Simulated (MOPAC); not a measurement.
# NH3 (ammonia) at MNDOD

Wanted: a geometry optimisation of NH3 (ammonia). 

Program for the calculation: MOPAC 23.2.5.

11 further runs of the same task are left out: 11 set aside as unsound or not needed.

### Step 1. The system as given

NH3: 4 atoms, total charge 0, spin state singlet. As SMILES, `N`. All atoms were displaced at random from a relaxed shape. The run starts from this shape.

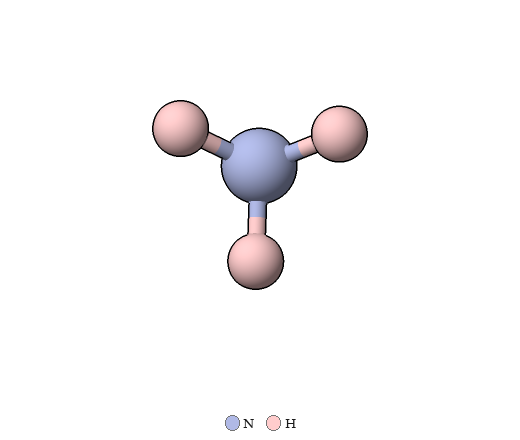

The structure, seen from a chosen angle (nitrogen light blue, hydrogen pink).

### Step 2. A structure relaxation at MNDOD

mol.mop reads:

```
MNDOD DISP CYCLES=300 GNORM=0.01 SINGLET GRADIENTS MULLIK AUX(PRECISION=9) THREADS=1


N -0.075911 1 0.252046 1 0.097848 1
H 0.489830 1 -0.312373 1 0.733504 1
H -0.906965 1 -0.308856 1 -0.104345 1
H 0.480182 1 0.377895 1 -0.738012 1
```

Command:

```bash
mopac mol.mop
```

**Question.** What will come out? Wanted: total energy at the end; dipole moment; HOMO energy; LUMO energy; HOMO–LUMO gap; heat of formation.

**Answer.** As computed:

At MNDOD:

| quantity | value |
| --- | --- |
| total energy at the end | -9.19612 Eh |
| dipole moment | 1.75 D |
| HOMO energy | -11.19 eV |
| LUMO energy | 4.34 eV |
| HOMO–LUMO gap | 15.53 eV |
| heat of formation | -6.4 kcal/mol |

In words: At the final geometry: Bond lengths: N1–H2 1.007 Å, N1–H3 1.007 Å, N1–H4 1.007 Å. Angles: H2–N1–H3 105.2°, H2–N1–H4 105.3°, H3–N1–H4 105.3°. The optimisation took 19 steps and changed the energy by -0.039 eV. Mulliken charges run from -0.34 on N1 to +0.11 on H4. Experiment gives 1.47 D for the dipole moment (NIST CCCBDB), so the computed value is 0.28 D (19 %) too high. The measured heat of formation at 298 K is -10.9 kcal/mol (Active Thermochemical Tables); the method is off by +4.5 kcal/mol.

**Sources of the measured values.**

From NIST CCCBDB, for the gas: dipole moment 1.47 D.

Active Thermochemical Tables quotes, for the gas at 298.15 K: heat of formation -10.9 kcal/mol.

Time and hardware: the MOPAC run behind this (4 atoms in its input) took 0.04 s of wall time on one thread of Arm Neoverse N1. The host was shared with other jobs.
